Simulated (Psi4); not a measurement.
**wB97M-V/cc-pVDZ (density fitting with cc-pvtz-jkfit, sweep point 4) run of SiO (SMILES O=[Si])**

What is the vertical singlet–triplet gap of SiO at wB97M-V/cc-pVDZ (density fitting with cc-pvtz-jkfit, sweep point 4)? 

The results are computed with Psi4 1.11.

2 further runs of the same task are left out: 2 set aside as unsound or not needed.

**Experimental background.**

The adiabatic ionisation energy of gaseous SiO is estimated as $11.59 \pm 0.01$ eV from 1+1 REMPI of a laser-ablated plume in a Paul trap, allowing for a lowering of the threshold by the trap field of at most about 17 meV [1]. An earlier photoelectron value, quoted in the same work, is $11.61 \pm 0.01$ eV [1]. The two agree within their uncertainties, though the photoelectron value is reported to disagree with an earlier fit to a Rydberg series [1].

The $A\,^1\Pi \leftarrow X\,^1\Sigma^+$ absorption of SiO in solid neon is a vibrational progression that starts at about 235 nm at 6 K [2] and extends to shorter wavelengths. A very weak progression from laser-vaporised $\mathrm{Mg_2SiO_4}$, also in neon, originates at 234 nm at 6.3 K [3]. In the gas, REMPI places the (5,0) band at 213.977 nm and the (6,0) band at 210.47 nm [1]. These are origins and single vibronic bands, not vertical excitation energies.

The Si–O stretching fundamental in solid neon lies at 1228 $\mathrm{cm^{-1}}$ at 6.3 K [3]; a second study, at 6.5 K, finds 1228.5 $\mathrm{cm^{-1}}$ in one experiment and 1228.0 $\mathrm{cm^{-1}}$ in the others [4]. Anharmonicity puts the harmonic wavenumber of the free molecule roughly 12 $\mathrm{cm^{-1}}$ above its fundamental.

Sources

[1] "IP determination and 1+1 REMPI spectrum of SiO at 210-220 nm with implications for SiO$^{+}$ ion trap loading" (2017, arXiv:1710.08905)
[2] "Formation of silicon oxide grains at low temperature" (2013, arXiv:1312.5517)
[3] "Cold condensation of dust in the ISM" (2015, arXiv:1502.00388)
[4] "Separate silicate and carbonaceous solids formed from mixed atomic and molecular species diffusing in neon ice" (2020, arXiv:2002.10728)

The runs below aren't set against these values.

### 1 Starting point

SiO: 2 atoms, total charge 0, spin state singlet. As SMILES, `O=[Si]`. The shape is that of a PBE0-D4/def2-TZVP optimisation.

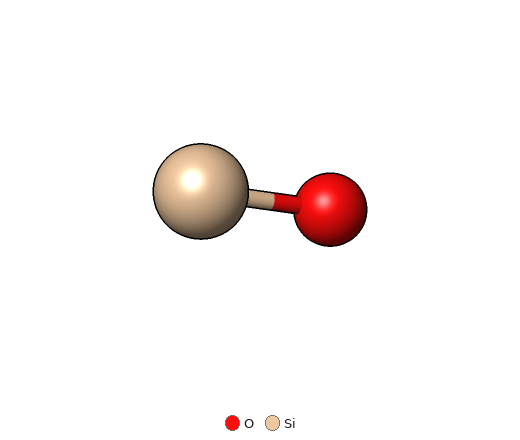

The structure, seen from a chosen angle (oxygen red, silicon light orange).

### 2 The energy at wB97M-V/cc-pVDZ (density fitting with cc-pvtz-jkfit, sweep point 4)

The input, job.inp:

```
memory 1600 mb

molecule {
  O     -0.640700     0.231500    -0.324000
  Si     0.640700    -0.231500     0.324000
  symmetry c1
}

set {
  basis                cc-pVDZ
  puream               true
  scf_type             df
  dft_radial_points    99
  dft_spherical_points 590
  df_basis_scf         cc-pvtz-jkfit
}

energy_value, wavefunction = energy("wb97m-v", return_wfn=True)
print_variables()
```

Started as:

```console
$ psi4 -i job.inp -o job.out -n 1
```

job.out:

```text
[...]
  Running in c1 symmetry.
[...]
  Nuclear repulsion =   39.283332351226669
[...]
  Multiplicity = 1
[...]
  Nalpha       = 11
  Nbeta        = 11
[...]
    Number of basis functions: 32
[...]
   @DF-RKS iter   1:  -364.47744868297360   -5.78050e-01   2.16890e-02 ADIIS/DIIS
[...]
   @DF-RKS iter   8:  -364.68650600947836   -1.19038e-08   9.79247e-07 DIIS
[...]
    Orbital Energies [Eh]
    ---------------------
    Doubly Occupied:
       1A    -66.449068     2A    -19.328011     3A     -5.477857
       4A     -3.792012     5A     -3.792012     6A     -3.788094
       7A     -1.067549     8A     -0.539270     9A     -0.428397
      10A     -0.428397    11A     -0.398056
[...]
  @DF-RKS Final Energy:  -364.68650600947836
   => Energetics <=
    Nuclear Repulsion Energy =             39.2833323512266688
    One-Electron Energy =                -583.0030214474875265
    Two-Electron Energy =                 201.2080531734349620
    DFT Exchange-Correlation Energy =     -22.2679461496505731
    Empirical Dispersion Energy =           0.0000000000000000
    VV10 Nonlocal Energy =                  0.0930760629980611
    Total Energy =                       -364.6865060094783644
[...]
 Multipole Moments:
 ------------------------------------------------------------------------------------
     Multipole            Electronic (a.u.)      Nuclear  (a.u.)        Total (a.u.)
 ------------------------------------------------------------------------------------
 L = 1.  Multiply by 2.5417464519 to convert [e a0] to [Debye]
 Dipole X            :         -0.0000000            0.0000000           -0.0000000
 Dipole Y            :         -0.0000000            0.0000000           -0.0000000
 Dipole Z            :          1.1095505            0.0073522            1.1169027
 Magnitude           :                                                    1.1169027
[...]
```

It took 14 s on 1 thread of Intel Xeon Platinum 8375C at 2.90GHz (Ice Lake), shared host; peak memory 0.48 GiB.

### 3 The triplet at the same level

The input, input.dat:

```
memory 1600 MB

molecule m {
  0 3
  O     -0.640700     0.231500    -0.324000
  Si     0.640700    -0.231500     0.324000
  units angstrom
  symmetry c1
}

set globals {
  basis                cc-pVDZ
  reference            uks
  puream               true
  scf_type             df
  dft_radial_points    99
  dft_spherical_points 590
  df_basis_scf         cc-pvtz-jkfit
  maxiter              150
}

e_tot, wfn = energy("wb97m-v", return_wfn=True)
```

Started as:

```console
$ psi4 input.dat output.dat -n 1
```

output.dat:

```text
[...]
  Running in c1 symmetry.
[...]
  Nuclear repulsion =   39.283332351226669
[...]
  Multiplicity = 3
[...]
  Nalpha       = 12
  Nbeta        = 10
[...]
    Number of basis functions: 32
[...]
   @DF-UKS iter   1:  -364.27811792057133   -3.78720e-01   2.20800e-02 DIIS/ADIIS
[...]
   @DF-UKS iter  11:  -364.51885208822642   -3.65945e-08   5.73458e-07 DIIS
[...]
   @S^2 Observed:                2.006204895E+00
[...]
    Orbital Energies [Eh]
    ---------------------
    Alpha Occupied:
       1A    -66.481400     2A    -19.367693     3A     -5.507116
       4A     -3.824321     5A     -3.821429     6A     -3.819294
       7A     -1.114320     8A     -0.593256     9A     -0.475291
      10A     -0.463345    11A     -0.455152    12A     -0.227515
    Alpha Virtual:
      13A     -0.007665    14A      0.112617    15A      0.296140
      16A      0.364351    17A      0.368298    18A      0.413532
      19A      0.417504    20A      0.430572    21A      0.511782
      22A      0.518175    23A      0.800125    24A      1.124738
      25A      1.126982    26A      1.136501    27A      1.800901
[...]
  @DF-UKS Final Energy:  -364.51885208822642
   => Energetics <=
    Nuclear Repulsion Energy =             39.2833323512266688
    One-Electron Energy =                -582.2842158571750133
    Two-Electron Energy =                 200.6388471969178795
    DFT Exchange-Correlation Energy =     -22.2498226001363477
    Empirical Dispersion Energy =           0.0000000000000000
    VV10 Nonlocal Energy =                  0.0930068209403457
    Total Energy =                       -364.5188520882264243
[...]
 Multipole Moments:
 ------------------------------------------------------------------------------------
     Multipole            Electronic (a.u.)      Nuclear  (a.u.)        Total (a.u.)
 ------------------------------------------------------------------------------------
 L = 1.  Multiply by 2.5417464519 to convert [e a0] to [Debye]
 Dipole X            :         -0.0000000            0.0000000           -0.0000000
 Dipole Y            :         -0.0000000            0.0000000           -0.0000000
 Dipole Z            :          1.0037849            0.0073522            1.0111372
 Magnitude           :                                                    1.0111372
[...]
```

It took 20 s on 1 thread of Intel Xeon Platinum 8375C at 2.90GHz (Ice Lake), shared host; peak memory 0.48 GiB.

### 4 Outcome

Level: wB97M-V/cc-pVDZ (density fitting with cc-pvtz-jkfit, sweep point 4).

| quantity | value |
| --- | --- |
| singlet: total energy | -364.68651 Eh |
| singlet: dipole moment | 2.84 D |
| singlet: HOMO energy | -10.83 eV |
| singlet: LUMO energy | 0.51 eV |
| singlet: HOMO–LUMO gap | 11.34 eV |
| triplet: total energy | -364.51885 Eh |
| triplet: dipole moment | 2.57 D |
| triplet: HOMO energy (highest over α and β) | -6.19 eV |
| triplet: LUMO energy (lowest over α and β) | -3.87 eV |
| triplet: ⟨S²⟩ | 2.006 |
| vertical energy of the triplet above the singlet | 4.562 eV |

At this shape the triplet lies 4.56 eV (440 kJ/mol) above the singlet.
